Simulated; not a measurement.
# Formation energy of V_Cl in SrClF

A Cl vacancy (V_Cl) in SrClF (P4/nmm), in a supercell of 192 atoms. The energies are LDA results of an electronic-structure code. Formation energies are given with chemical potentials of the pure elements. For Cl this is the Cl-rich limit, where the defect costs the most; other conditions shift all charge states alike. The solid line is the lowest formation energy, dotted lines continue each charge state, and the slope is the charge.

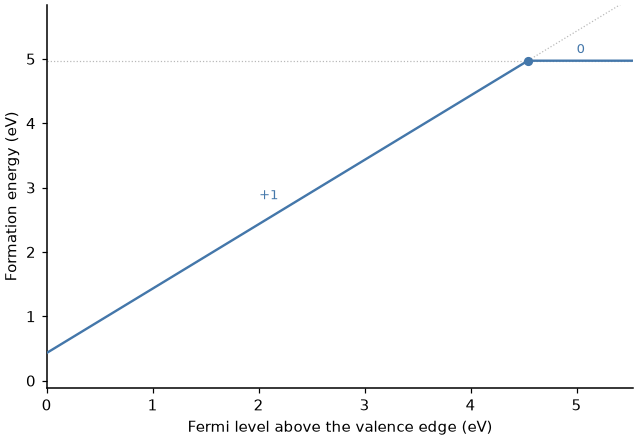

## Questions

1. Which charge state is the lowest with the Fermi level 4.4 eV above the valence edge, and what does the defect cost there?
2. Where is the level ε(+1/0)?
3. Does it act as a donor or an acceptor when the Fermi level is in the middle of the gap?

## Answers

1. +1, at 4.83 eV.
2. 4.54 eV above the valence edge, which is 1.00 eV below the conduction edge.
3. As a donor: it is positively charged.

Charge states from +1 to 0 were run. The corrections for finite cell size reach 0.10 eV. The gap of 5.54 eV is that of LDA, which is as a rule too small; with a hybrid functional levels can move by an eV or more too. The host's structure is taken as given; whether SrClF has it at room conditions isn't tested.

Unless a measurement is named, the values are calculated.

Measured cost of this study's runs, whether or not they are used above, on shared hosts:

| run | level | formula | atoms | charge | k-mesh | cutoff | hardware | runs | wall time |
| --- | --- | --- | --- | --- | --- | --- | --- | --- | --- |
| cell relaxation | LDA | SrClF | 6 | 0 | 7×7×4 | 420 eV | 1 × NVIDIA GB200 with 12 threads of Arm Neoverse V2 | 1 | 2.9 s |
| SCF | LDA | SrClF | 6 | 0 | 7×7×4 | 420 eV | 1 × NVIDIA GB200 with 12 threads of Arm Neoverse V2 | 1 | 1.6 s |
| SCF | LDA | SrClF | 192 | 0 | 1×1×1 | 420 eV | 1 × NVIDIA GB200 with 12 threads of Arm Neoverse V2 | 1 | 2.9 s |
| relaxation of atoms | LDA | SrClF | 192 | 0 | 1×1×1 | 420 eV | 1 × NVIDIA GB200 with 12 threads of Arm Neoverse V2 | 2 | 3.7 to 7.6 s each |
| relaxation of atoms | LDA | Sr64Cl63F64 | 191 | +1 | 1×1×1 | 420 eV | 1 × NVIDIA GB200 with 12 threads of Arm Neoverse V2 | 1 | 12 s |
| relaxation of atoms | LDA, spin-polarised | Sr64Cl63F64 | 191 | 0 | 1×1×1 | 420 eV | 1 × NVIDIA GB200 with 12 threads of Arm Neoverse V2 | 1 | 16 s |
| relaxation of atoms | LDA | SrClF | 24 | 0 | 2×2×2 | 420 eV | 1 × NVIDIA GB200 with 12 threads of Arm Neoverse V2 | 1 | 2.9 s |
| SCF | LDA | Sr64Cl63F64 | 191 | +1 | 1×1×1 | 420 eV | 1 × NVIDIA GB200 with 12 threads of Arm Neoverse V2 | 1 | 7.8 s |
| SCF | LDA, spin-polarised | Sr64Cl63F64 | 191 | 0 | 1×1×1 | 420 eV | 1 × NVIDIA GB200 with 12 threads of Arm Neoverse V2 | 1 | 5.7 s |
| SCF and fields at the nuclei | LDA, spin-polarised | Sr64Cl63F64 | 191 | 0 | 1×1×1 | 420 eV | 1 × NVIDIA GB200 with 12 threads of Arm Neoverse V2 | 1 | 19 s |
| SCF | LDA | SrClF | 24 | 0 | 2×2×2 | 420 eV | 1 × NVIDIA GB200 with 12 threads of Arm Neoverse V2 | 1 | 1.9 s |
| SCF and bands | LDA | SrClF | 6 | 0 | 7×7×4 | 420 eV | 1 × NVIDIA GB200 with 12 threads of Arm Neoverse V2 | 1 | 2.7 s |
| place-levels (post-processing) | LDA | Sr64Cl63F64 | 191 | 0 | – | – | 12 threads of Arm Neoverse V2 | 1 | 0.34 s |

Each time is that of one step. Some steps read the files of earlier runs, which need not all be listed here.
